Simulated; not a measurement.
# CoO (Fm-3m): magnetic orders compared

Aim: at the geometry relaxed with parallel moments, start CoO (Fm-3m) in several magnetic orders and compare their energies.

Program: an electronic-structure code. Level of theory: DFT PBE+U (U_eff = 3.3 eV on Co 3d), scalar-relativistic, plane waves, PAW. These are calculated values, not measurements.

## (1) The system as given

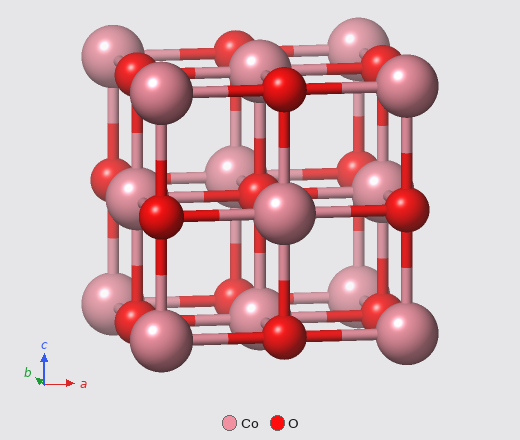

Start, viewed slightly off an axis; cobalt pink, oxygen red. Atoms on the faces are drawn again on the opposite ones. The cell drawn here is the conventional one.

Structure file:

```cif
data_structure
_symmetry_space_group_name_H-M 'P 1'
_symmetry_Int_Tables_number 1
_cell_length_a 3.0587
_cell_length_b 3.0587
_cell_length_c 3.0587
_cell_angle_alpha 60.000
_cell_angle_beta 60.000
_cell_angle_gamma 60.000
_cell_volume 20.23
loop_
_atom_site_label
_atom_site_type_symbol
_atom_site_fract_x
_atom_site_fract_y
_atom_site_fract_z
_atom_site_occupancy
Co1 Co 0.00000 0.00000 0.00000 1
O1 O 0.50000 0.50000 0.50000 1
```

This cell comes from an earlier session at PBE+U (U_eff = 3.3 eV on Co 3d): 10.117 Å³/atom at 0.00 GPa, on a 10×10×10 mesh.

## (2) Coarse mesh, to find the state of the open shells

input.yaml reads:

```yaml
crystal:
  lattice:
    - [0.0, 2.162825702, -2.162825702]
    - [0.0, 2.162825702, 2.162825702]
    - [4.325651404, 0.0, 0.0]
  atoms:
    - { symbol: Co, position: [0.0, 0.0, 0.0], spin: 3.0 }
    - { symbol: O, position: [0.0, 1.0, 0.5] }
    - { symbol: Co, position: [0.5, 0.5, 0.5], spin: -3.0 }
    - { symbol: O, position: [0.5, 1.5, 1.0] }
basis:
  ecutwfc: 420
  ecutrho_ratio: 4
kpoints:
  mp_grid: { grid: [5, 5, 3] }
hamiltonian:
  xc: pbe
  hubbard: { sites: [{ species: Co, l: d, u_eff: 3.3 }] }
scf:
  occupations: { method: gaussian, width: 0.05 }
output:
  forces: true
  stress: true
  eigenvalues: true
  populations: true
  hubbard: { sites: [{ species: Co, l: d }] }
magnetization:
  spin_polarized: true
```

Started as:

```console
$ dft run input.yaml --threads 2 --pin off --max-ram 5120MiB --backend cpu --events-out ev --progress --plain --runs-dir out
```

Output:

```text
Warning: RAYON_NUM_THREADS=2 ignored (pool sized by the plan → 2); use --threads N
Co: projections on atomic orbitals take those of the free atom [Ne] 3s2 3p6 3d7 4s2, of charge +0.00 (hamiltonian.pseudopotentials.projection_atoms); the dataset's partial waves leave at most 1.4e-6 of an orbital's norm unspanned inside its sphere
O: projections on atomic orbitals take those of the free atom [He] 2s2 2p4, of charge +0.00 (hamiltonian.pseudopotentials.projection_atoms); the dataset's partial waves leave at most 1.9e-8 of an orbital's norm unspanned inside its sphere
Engine: dft, x86_64-unknown-linux-gnu
Pseudopotentials: kind: paw
Pseudopotential: Co, paw, valence charge 17, recommended cutoff 420 eV (normal), Co.paw
Pseudopotential: O, paw, valence charge 6, recommended cutoff 420 eV (normal), O.paw
Functional definition: PBE
  parameter kappa = 0.804
  parameter beta = 0.06672455060314922
  exchange = pbe_x(kappa = kappa, mu = beta*pi^2/3)
  correlation = pbe_c(beta = beta)
Crystal: 4 atoms, lattice volume = 40.469 Å³
Basis set: ecut = 420 eV, 799 PW (Γ), exchange–correlation on 48×48×60 points (8 copies of the dense FFT grid, shifted against one another)
Bands: 32, of which v1, the nominal top of the filled ones, is band 23 counted from 1 (22 counted from 0)
Symmetry: 16 space group operations
Space group: P4/mmm (ITA 123), of the structure as read, at distance tolerance 3.4e-5 Å
Magnetic group: BNS 123.350 (UNI 1010), of the structure as read, at distance tolerance 3.4e-5 Å
k-points: 12 of 75
Non-local potential: Co, projectors of the file, l = 0: 3, l = 1: 2, l = 2: 3, l = 3: 1
Non-local potential: O, projectors of the file, l = 0: 2, l = 1: 2, l = 2: 1
PAW form: soft (Blöchl's): semilocal exchange-correlation on the pseudo side does not see the compensation charge
PAW one-centre angular grid: Co, 590 points (default); XC on 64 Gauss nodes
PAW one-centre angular grid: O, 110 points (default); XC on 64 Gauss nodes
Initial density: superposition of atomic densities (chi_scale 0.1, normalization cell, long waves kept (reshape's long-wave potential 0.00 eV rms))
Starting moments: Σ|m| = 6 μB on 2 of 4 sites
Starting magnetic order: antiferromagnet; a translation exchanges its spin sublattices: spin-degenerate at every k-point
Initial wavefunctions: pseudopotential atomic-orbital guess
Functional: x = pbe(κ = 0.804, μ = 0.2195149727645171), c = pbe(β = 0.06672455060314922)
SCF iter   1: F=—  HF=-11384.065000 eV  |F-HF|=—  |Δ(HF+E_count)|=         —  Δρ=2.76e-1 (↑2.76e-1 ↓2.76e-1)  dr2=6.93e1  dr2_m=9.00e0  M=0.000 μB ∫|m|=2.642 μB  β_m=0.30  ethr=3.10e-3  ⟨swp⟩=5.2  Hψ=1402  notcnv=0  defer=5
preconditioner: auto → Kerker (q_TF=auto, 2.787 Å⁻¹)  [metal: Δε(μ)=0.069 eV  Ē_g=12.768 eV  σ=0.050 eV  W_gap=0.49  n_scr=14 (ndim 8)  ℏωp=32.0 eV  f_vac=0.000  D(μ)=9.38/eV (n_scr^D=180)]
spin=Collinear: Kerker preconditioning applied to the charge; magnetization (m = ρ↑ − ρ↓) channel mixes plain (no charge-response kernel on spin).
SCF iter   2: F=—  HF=-11380.286457 eV  |F-HF|=—  |Δ(HF+E_count)|=    3.78e0  Δρ=9.92e-2 (↑9.92e-2 ↓9.92e-2)  dr2=4.85e0  dr2_m=1.37e0  M=0.000 μB ∫|m|=5.685 μB  β_m=1.00  ethr=3.10e-3  ⟨swp⟩=3.0  Hψ=956  notcnv=0  defer=31
SCF iter   3: F=—  HF=-11379.954826 eV  |F-HF|=—  |Δ(HF+E_count)|=   3.32e-1  Δρ=4.77e-2 (↑4.77e-2 ↓4.77e-2)  dr2=1.32e0  dr2_m=7.75e-2  M=0.000 μB ∫|m|=5.622 μB  β_m=0.30  ethr=3.10e-3  ⟨swp⟩=2.9  Hψ=797  notcnv=0  defer=39
SCF iter   4: F=—  HF=-11380.804767 eV  |F-HF|=—  |Δ(HF+E_count)|=   8.50e-1  Δρ=3.85e-2 (↑3.85e-2 ↓3.85e-2)  dr2=9.04e-1  dr2_m=2.42e-1  M=0.000 μB ∫|m|=5.267 μB  β_m=0.30  ethr=2.86e-3  ⟨swp⟩=2.3  Hψ=709  notcnv=0  defer=42
Mixer restart at iter 4: flushing history
spin-set hold released at iteration 4 (site moments contracting): the magnetisation degrees of freedom join the quasi-Newton model from the next iteration; the mixer history was flushed
SCF iter   5: F=—  HF=-11381.208746 eV  |F-HF|=—  |Δ(HF+E_count)|=   4.04e-1  Δρ=2.38e-2 (↑2.38e-2 ↓2.38e-2)  dr2=1.10e-1  dr2_m=1.15e-1  M=0.000 μB ∫|m|=5.482 μB  β_m=0.48  ethr=1.97e-3  ⟨swp⟩=2.2  Hψ=554  notcnv=0  defer=43
SCF iter   6: F=—  HF=-11381.851511 eV  |F-HF|=—  |Δ(HF+E_count)|=   6.43e-1  Δρ=2.79e-2 (↑2.79e-2 ↓2.79e-2)  dr2=2.39e-1  dr2_m=1.48e-1  M=0.000 μB ∫|m|=5.725 μB  β_m=0.41  ethr=2.38e-4  ⟨swp⟩=2.1  Hψ=452  notcnv=0  defer=44
SCF iter   7: F=—  HF=-11382.361803 eV  |F-HF|=—  |Δ(HF+E_count)|=   5.10e-1  Δρ=1.25e-2 (↑1.25e-2 ↓1.25e-2)  dr2=6.53e-2  dr2_m=2.55e-2  M=0.000 μB ∫|m|=5.831 μB  β_m=0.69  ethr=2.38e-4  ⟨swp⟩=2.8  Hψ=749  notcnv=0  defer=49
SCF iter   8: F=—  HF=-11382.447643 eV  |F-HF|=—  |Δ(HF+E_count)|=   8.58e-2  Δρ=5.50e-3 (↑5.50e-3 ↓5.50e-3)  dr2=5.46e-3  dr2_m=6.54e-3  M=0.000 μB ∫|m|=5.837 μB  β_m=0.72  ethr=1.42e-4  ⟨swp⟩=2.1  Hψ=710  notcnv=0  defer=49
SCF iter   9: F=—  HF=-11382.461172 eV  |F-HF|=—  |Δ(HF+E_count)|=   1.35e-2  Δρ=1.70e-3 (↑1.70e-3 ↓1.70e-3)  dr2=9.00e-4  dr2_m=4.94e-4  M=0.000 μB ∫|m|=5.837 μB  β_m=0.86  ethr=1.19e-5  ⟨swp⟩=2.0  Hψ=627  notcnv=0  defer=50
[... 5 lines left out ...]
SCF 1 converged in 14 iterations: F = -11382.462729 eV  dr2 = 8.86e-9
Symmetry: 4 space group operations
k-points: 24 of 75
[... 1 line left out ...]
Starting moments: Σ|m| = 6 μB on 2 of 4 sites; this step starts from the density that it was given
[... 1 line left out ...]
the translation (0.5, 0.5, 0.5) carries every atom to within crystal.symmetry.tolerance of an atom of its element with the starting moment reversed, but both spin channels are solved: the run starts from a saved state that isn't shown to keep it, or this solve from the single point that its walk made first
[... 10 lines left out ...]
SCF 2 converged in 8 iterations: F = -11382.802160 eV  dr2 = 3.53e-9
the translation (0.5, 0.5, 0.5) carries every atom to within crystal.symmetry.tolerance of an atom of its element with the starting moment reversed, but both spin channels are solved: the run starts from a saved state that isn't shown to keep it, or this solve from the single point that its walk made first
[... 4 lines left out ...]
SCF 3 converged in 2 iterations: F = -11382.802160 eV  dr2 = 3.94e-10
Symmetry: 2 space group operations
k-points: 38 of 75
the translation (0.5, 0.5, 0.5) carries every atom to within crystal.symmetry.tolerance of an atom of its element with the starting moment reversed, but both spin channels are solved: the run starts from a saved state that isn't shown to keep it, or this solve from the single point that its walk made first
[... 5 lines left out ...]
SCF converged after 2 iterations
Stability not told: the SCF's own minimisation came to no verdict on its close; the lowest value that the minimisation read is 4.7e-2 (residual 9.7e-4): no lower mode is shown, and none is ruled out
Magnetization: 0.0000 μB (23.0000 up, 23.0000 down)
Absolute magnetization: 5.7356 μB (∫|ρ↑−ρ↓|, with the PAW one-centre terms)
Spin contamination: 2.9949 ħ² per cell (⟨S²⟩ above its minimum at these occupations)
Per-site moments (μB) at R_I (Å): [(2.610251658450632, 0.8921656020750001), (-0.07564660991933292, 0.8921656020750001), (-2.610251679685592, 0.8921656020750001), (0.07564661767783933, 0.8921656020750001)]
Free energy (F): -11382.802160 eV
Harris-Foulkes:  -11382.802160 eV  (|F-HF|=2.15e-10)
Internal energy: -11382.802160 eV  (E = F + TS)
E sigma→0 (E₀):  -11382.802160 eV
Fermi energy:    13.250281 eV
--- Per-component energies (eV) ---
  E_band       = -670.527817
  E_kinetic    = 1231.031723
  E_local      = -7000.492577  (includes V_loc(G=0)·N_el)
  E_nonlocal   = 1028.766816
  E_hartree    = 2867.479234
  E_xc         = -456.605274
  E_vxc        = -586.612542  (∫ρ·V_xc dr)
  E_hubbard    = 0.954301  (on-site DFT+U / exact-exchange correction)
  E_vhub       = -22.074058  (the Hubbard potential's part of the band-sum identity)
  E_paw        = -3353.586755  (= ΣΔE_a)
  E_vpaw       = -1056.110297  (= ΣTr[D̂ρ^β])
  E_aug_tail   = 0.004942  (compensation charges beyond the density's cutoff)
  E_ewald      = -5700.354571
  E_smearing   = -0.000000  (= −TS)
  E_closure    = -0.000000  (closes the sum)
  Σ components = -11382.802160   (vs F -11382.802160, Δ=0.00e0)
--- Forces (eV/Å), atoms counted from 1 ---
  atom   1  Co     0.00000000     0.00000000    -0.00000000
  atom   2  O      0.00000000     0.00000000     0.00000000
  atom   3  Co     0.00000000     0.00000000     0.00000000
  atom   4  O      0.00000000     0.00000000     0.00000000
  max |Σ_I F_I| component: 4.73e-30 eV/Å
--- Stress (GPa, compression-positive) ---
        0.531267      -0.673310       0.673310
       -0.673247       0.090637       0.655951
        0.673247       0.655951       0.090637
  P = ⅓ Tr σ = 0.2375 GPa (2.375 kbar)
--- Band table (eV; the first three rows and the last of 48) ---
[... 4 lines left out ...]
Occupation matrices written to <dir>
--- Löwdin populations: 4 sites ---
  site symbol       q [e]    m [muB]
     0     Co     15.7941     2.7129
     1      O      7.0761    -0.0954
     2     Co     15.7941    -2.7129
     3      O      7.0761     0.0954
  spilling = 0.005646 (of n_electrons = 46.000000)
--- Occupation matrices: 2 shells (run DFT+U table (all-electron-ortho-atomic); ε = 4.76e-3) ---
  Co0 d_3D: site group Oh (m-3m); on the run's cell D4h (4/mmm)
  Co0 d_3D up     Tr n = 4.9858  λ = 0.996 0.996 0.996 0.998 0.999  [5× z2 0.20 (T2g 0.60) T2g(0.60)/Eg(0.40)]
  Co0 d_3D dn     Tr n = 2.2817  λ = 0.048 0.122 0.125 0.992 0.995  [yz 0.33 (T2g 1.00) T2g(1.00)/Eg(0.67) | 2× z2 0.48 (Eg 0.96) Eg(0.96)/B2g(0.48) | 2× yz 0.32 (T2g 0.96) T2g(0.96)/Eg(0.64)]
  Co2 d_3D: site group Oh (m-3m); on the run's cell D4h (4/mmm)
  Co2 d_3D up     Tr n = 2.2817  λ = 0.048 0.122 0.125 0.992 0.995  [yz 0.33 (T2g 1.00) T2g(1.00)/Eg(0.67) | 2× z2 0.48 (Eg 0.96) Eg(0.96)/B2g(0.48) | 2× yz 0.32 (T2g 0.96) T2g(0.96)/Eg(0.64)]
  Co2 d_3D dn     Tr n = 4.9858  λ = 0.996 0.996 0.996 0.998 0.999  [5× z2 0.20 (T2g 0.60) T2g(0.60)/Eg(0.40)]
  Tr n, λ and their labels are of the run-group-symmetrised matrices; stabiliser: 8 of 64 elements of G0×{1,Θ} (closed), max defect 1.6e-6 at τ = 1.0e-3
```

Wall time 47 s (2 threads of Intel Xeon at 2.70GHz, shared host); peak memory 0.62 GiB.

This gives: volume 10.117 Å³/atom, pressure 0.24 GPa, mesh gap 1.53 eV, moments in the atoms' spheres Co 2.61, -2.61; O -0.08, 0.08 μB.

## (3) Antiferromagnetic, propagation vector (1, 0, 0)

Edit input.yaml of step 2 so:

```diff
@@ -14,3 +14,3 @@
 kpoints:
-  mp_grid: { grid: [5, 5, 3] }
+  mp_grid: { grid: [8, 8, 6] }
 hamiltonian:
@@ -20,2 +20,3 @@
   occupations: { method: gaussian, width: 0.05 }
+  lower_state_search: "off"
 output:
@@ -28 +29,7 @@
   spin_polarized: true
+checkpoint:
+  read: start.run
+  write: ck
+  compress: false
+  write_wavefunctions: false
+  write_every: 100000
```

start.run holds the state that an earlier run reached from these same starting moments.

Started as:

```console
$ dft run input.yaml --threads 2 --pin off --max-ram 5120MiB --backend cpu --events-out ev --progress --plain --runs-dir out
```

Output:

```text
checkpoint.read: the saved state is not known to keep all of this run's symmetry; the run is made under 4 of its 16 symmetry operations, on 130 k-points of its mesh in the place of 60
Warning: RAYON_NUM_THREADS=2 ignored (pool sized by the plan → 2); use --threads N
Co: projections on atomic orbitals take those of the free atom [Ne] 3s2 3p6 3d7 4s2, of charge +0.00 (hamiltonian.pseudopotentials.projection_atoms); the dataset's partial waves leave at most 1.4e-6 of an orbital's norm unspanned inside its sphere
O: projections on atomic orbitals take those of the free atom [He] 2s2 2p4, of charge +0.00 (hamiltonian.pseudopotentials.projection_atoms); the dataset's partial waves leave at most 1.9e-8 of an orbital's norm unspanned inside its sphere
Engine: dft, x86_64-unknown-linux-gnu
Pseudopotentials: kind: paw
Pseudopotential: Co, paw, valence charge 17, recommended cutoff 420 eV (normal), Co.paw
Pseudopotential: O, paw, valence charge 6, recommended cutoff 420 eV (normal), O.paw
Functional definition: PBE
  parameter kappa = 0.804
  parameter beta = 0.06672455060314922
  exchange = pbe_x(kappa = kappa, mu = beta*pi^2/3)
  correlation = pbe_c(beta = beta)
Crystal: 4 atoms, lattice volume = 40.469 Å³
Basis set: ecut = 420 eV, 799 PW (Γ), exchange–correlation on 48×48×60 points (8 copies of the dense FFT grid, shifted against one another)
Bands: 32, of which v1, the nominal top of the filled ones, is band 23 counted from 1 (22 counted from 0)
Symmetry: 4 space group operations
k-points: 130 of 384
Non-local potential: Co, projectors of the file, l = 0: 3, l = 1: 2, l = 2: 3, l = 3: 1
Non-local potential: O, projectors of the file, l = 0: 2, l = 1: 2, l = 2: 1
PAW form: soft (Blöchl's): semilocal exchange-correlation on the pseudo side does not see the compensation charge
PAW one-centre angular grid: Co, 590 points (default); XC on 64 Gauss nodes
PAW one-centre angular grid: O, 110 points (default); XC on 64 Gauss nodes
Initial density: read from a saved state, or passed on in memory by an earlier SCF of this step, an earlier step, the calling program or the single point that the run made first
Stability of the state it starts from, as read at its close in the collinear treatment: could not be told (lowest Ritz value 0.047 of the free energy's curvature over one without interaction, by its minimisation under the symmetry group of the SCF that read it); nothing settles its magnetic order
Starting moments: Σ|m| = 6 μB on 2 of 4 sites; this step starts from the density that it was given
Initial wavefunctions: pseudopotential atomic-orbital guess
Functional: x = pbe(κ = 0.804, μ = 0.2195149727645171), c = pbe(β = 0.06672455060314922)
iter 1 solved again at ethr=5.65e-8 eV; its pass at ethr=3.10e-3 eV (dr2=2.60e-5 eV) is discarded
SCF iter   1: F=—  HF=-11382.806303 eV  |F-HF|=—  |Δ(HF+E_count)|=         —  Δρ=2.12e-4 (↑2.12e-4 ↓2.12e-4)  dr2=3.45e-5  dr2_m=6.76e-6  M=0.000 μB ∫|m|=5.733 μB  β_m=0.30  ethr=5.65e-8  ⟨swp⟩=3.0  Hψ=52787  notcnv=0
preconditioner: auto → none  [insulator: Δε(μ)=1.305 eV  Ē_g=12.985 eV  σ=0.050 eV  W_gap=1.00  n_scr=14 (ndim 8)  ℏωp=32.0 eV  f_vac=0.000  D(μ)=0.00/eV (n_scr^D=0)  ε∞_Penn≈7.1]
SCF iter   2: F=—  HF=-11382.806299 eV  |F-HF|=—  |Δ(HF+E_count)|=   3.70e-6  Δρ=1.21e-4 (↑1.21e-4 ↓1.21e-4)  dr2=2.95e-6  dr2_m=3.39e-6  M=0.000 μB ∫|m|=5.733 μB  β_m=0.31  ethr=5.65e-8  ⟨swp⟩=2.0  Hψ=11748  notcnv=0
SCF iter   3: F=—  HF=-11382.806301 eV  |F-HF|=—  |Δ(HF+E_count)|=   1.34e-6  Δρ=8.74e-5 (↑8.74e-5 ↓8.74e-5)  dr2=9.39e-7  dr2_m=2.17e-6  M=0.000 μB ∫|m|=5.733 μB  β_m=0.39  ethr=6.42e-9  ⟨swp⟩=2.2  Hψ=11581  notcnv=0
SCF iter   4: F=—  HF=-11382.806304 eV  |F-HF|=—  |Δ(HF+E_count)|=   2.84e-6  Δρ=3.67e-5 (↑3.66e-5 ↓3.67e-5)  dr2=1.55e-7  dr2_m=3.66e-7  M=0.000 μB ∫|m|=5.732 μB  β_m=0.54  ethr=2.04e-9  ⟨swp⟩=2.0  Hψ=12065  notcnv=0
SCF iter   5: F=—  HF=-11382.806305 eV  |F-HF|=—  |Δ(HF+E_count)|=   9.56e-7  Δρ=1.78e-5 (↑1.78e-5 ↓1.78e-5)  dr2=5.59e-8  dr2_m=6.15e-8  M=0.000 μB ∫|m|=5.732 μB  β_m=0.77  ethr=2.17e-10  ⟨swp⟩=5.0  Hψ=34095  notcnv=0
SCF iter   6: F=-11382.806305 eV  HF=-11382.806305 eV  |F-HF|=8.42e-8  |Δ(HF+E_count)|=   7.59e-7  Δρ=9.21e-6 (↑9.21e-6 ↓9.13e-6)  dr2=7.58e-9  dr2_m=2.01e-8  M=0.000 μB ∫|m|=5.732 μB  ethr=1.22e-10  ⟨swp⟩=4.3  Hψ=25520  notcnv=0
SCF 1 converged in 6 iterations: F = -11382.806305 eV  dr2 = 7.58e-9
SCF converged after 6 iterations
Magnetization: 0.0000 μB (23.0000 up, 23.0000 down)
Absolute magnetization: 5.7331 μB (∫|ρ↑−ρ↓|, with the PAW one-centre terms)
Spin contamination: 2.9953 ħ² per cell (⟨S²⟩ above its minimum at these occupations)
Per-site moments (μB) at R_I (Å): [(2.609642031345549, 0.8921656020750001), (-0.0741212339839814, 0.8921656020750001), (-2.6096422505054817, 0.8921656020750001), (0.07412153340476182, 0.8921656020750001)]
Free energy (F): -11382.806305 eV
Harris-Foulkes:  -11382.806305 eV  (|F-HF|=8.42e-8)
Internal energy: -11382.806305 eV  (E = F + TS)
E sigma→0 (E₀):  -11382.806305 eV
Fermi energy:    13.360319 eV
--- Per-component energies (eV) ---
  E_band       = -670.492179
  E_kinetic    = 1231.066007
  E_local      = -7000.577191  (includes V_loc(G=0)·N_el)
  E_nonlocal   = 1028.765610
  E_hartree    = 2867.551443
  E_xc         = -456.615262
  E_vxc        = -586.625576  (∫ρ·V_xc dr)
  E_hubbard    = 0.955881  (on-site DFT+U / exact-exchange correction)
  E_vhub       = -22.072929  (the Hubbard potential's part of the band-sum identity)
  E_paw        = -3353.603165  (= ΣΔE_a)
  E_vpaw       = -1056.154603  (= ΣTr[D̂ρ^β])
  E_aug_tail   = 0.004941  (compensation charges beyond the density's cutoff)
  E_ewald      = -5700.354571
  E_smearing   = -0.000000  (= −TS)
  E_closure    = -0.000000  (closes the sum)
  Σ components = -11382.806305   (vs F -11382.806305, Δ=0.00e0)
--- Forces (eV/Å), atoms counted from 1 ---
  atom   1  Co     0.00000000     0.00000000    -0.00000000
  atom   2  O      0.00000000     0.00000000     0.00000000
  atom   3  Co     0.00000000     0.00000000    -0.00000000
  atom   4  O      0.00000000     0.00000000     0.00000000
  max |Σ_I F_I| component: 1.46e-29 eV/Å
--- Stress (GPa, compression-positive) ---
        0.448494      -0.675670       0.675670
       -0.677687       0.135548       0.658323
        0.677687       0.658323       0.135548
  P = ⅓ Tr σ = 0.2399 GPa (2.399 kbar)
--- Band table (eV; the first three rows and the last of 260) ---
  k-point 0 ↑: bands = ["-84.1604", "-80.8894", "-47.9290", "-47.1831", "-47.1694", "-44.4028", "-44.1427", "-44.1320", "-6.3392", "-5.1467", "6.8938", "7.2093", "8.0071", "8.2693", "8.5153", "8.8523", "9.3600", "9.3742", "9.8935", "10.5845", "10.6032", "10.6105", "10.6484", "14.0124", "14.2316", "14.6371", "14.7836", "18.9157", "22.8633", "24.6739", "28.4350", "28.4918"]
  k-point 1 ↑: bands = ["-84.1604", "-80.8893", "-47.9290", "-47.1831", "-47.1694", "-44.4028", "-44.1427", "-44.1320", "-6.2496", "-5.2066", "6.6202", "7.2023", "8.0073", "8.2449", "8.4373", "8.7307", "9.3442", "9.3860", "9.9434", "10.3233", "10.5451", "10.6064", "10.9208", "14.2702", "14.5945", "14.6399", "15.0922", "19.0618", "22.9067", "24.7875", "28.1920", "28.4212"]
  k-point 2 ↑: bands = ["-84.1604", "-80.8892", "-47.9290", "-47.1831", "-47.1694", "-44.4028", "-44.1428", "-44.1320", "-6.0127", "-5.3844", "6.2458", "7.1846", "7.8865", "8.0071", "8.3105", "8.5492", "9.2379", "9.3662", "10.1193", "10.2082", "10.5903", "10.6649", "11.2003", "14.3700", "14.6461", "14.8691", "16.5059", "19.0598", "23.5311", "25.1318", "26.8902", "28.2323"]
  k-point 129 ↓: bands = ["-84.1586", "-80.8873", "-47.9373", "-47.1861", "-47.1832", "-44.4127", "-44.1483", "-44.1468", "-5.2038", "-4.8861", "6.5154", "6.6061", "7.0846", "7.2851", "7.5782", "8.4114", "8.6368", "8.7784", "9.7001", "9.8921", "10.7865", "10.9207", "11.0931", "14.6929", "15.0528", "15.6451", "20.6750", "21.6154", "22.9169", "23.0370", "23.0640", "23.1717"]
Occupation matrices written to <dir>
--- Löwdin populations: 4 sites ---
  site symbol       q [e]    m [muB]
     0     Co     15.7953     2.7122
     1      O      7.0752    -0.0935
     2     Co     15.7953    -2.7122
     3      O      7.0752     0.0935
  spilling = 0.005631 (of n_electrons = 46.000000)
--- Occupation matrices: 2 shells (run DFT+U table (all-electron-ortho-atomic); ε = 2.00e-2, under-converged) ---
  Co0 d_3D: site group Oh (m-3m); on the run's cell D4h (4/mmm)
  Co0 d_3D up     Tr n = 4.9858  λ = 0.996 0.996 0.996 0.998 0.999  [5× z2 0.20 (T2g 0.60) T2g(0.60)/Eg(0.40)]
  Co0 d_3D dn     Tr n = 2.2823  λ = 0.048 0.122 0.125 0.992 0.995  [yz 0.33 (T2g 1.00) T2g(1.00)/Eg(0.67) | 2× x2-y2 0.48 (Eg 0.96) Eg(0.96)/A1g(0.48) | 2× yz 0.32 (T2g 0.96) T2g(0.96)/Eg(0.64)]
  Co2 d_3D: site group Oh (m-3m); on the run's cell D4h (4/mmm)
  Co2 d_3D up     Tr n = 2.2823  λ = 0.048 0.122 0.125 0.992 0.995  [yz 0.33 (T2g 1.00) T2g(1.00)/Eg(0.67) | 2× x2-y2 0.48 (Eg 0.96) Eg(0.96)/A1g(0.48) | 2× yz 0.32 (T2g 0.96) T2g(0.96)/Eg(0.64)]
  Co2 d_3D dn     Tr n = 4.9858  λ = 0.996 0.996 0.996 0.998 0.999  [5× z2 0.20 (T2g 0.60) T2g(0.60)/Eg(0.40)]
  Tr n, λ and their labels are of the run-group-symmetrised matrices; stabiliser: 8 of 64 elements of G0×{1,Θ} (closed), max defect 1.2e-6 at τ = 5.6e-3
```

Run time: 20 s. Hardware: 2 threads of Intel Xeon at 2.70GHz, shared host; peak memory 0.65 GiB.

In short: volume 10.117 Å³/atom, pressure 0.24 GPa, gap on the mesh 1.30 eV, moments in the atoms' spheres Co 2.61, -2.61; O -0.07, 0.07 μB.

In this order, neighbours among magnetic atoms: 4 of 12 parallel, 6 of 6 parallel (shell by shell, nearest first).

(Continued in part 2 of 4.)
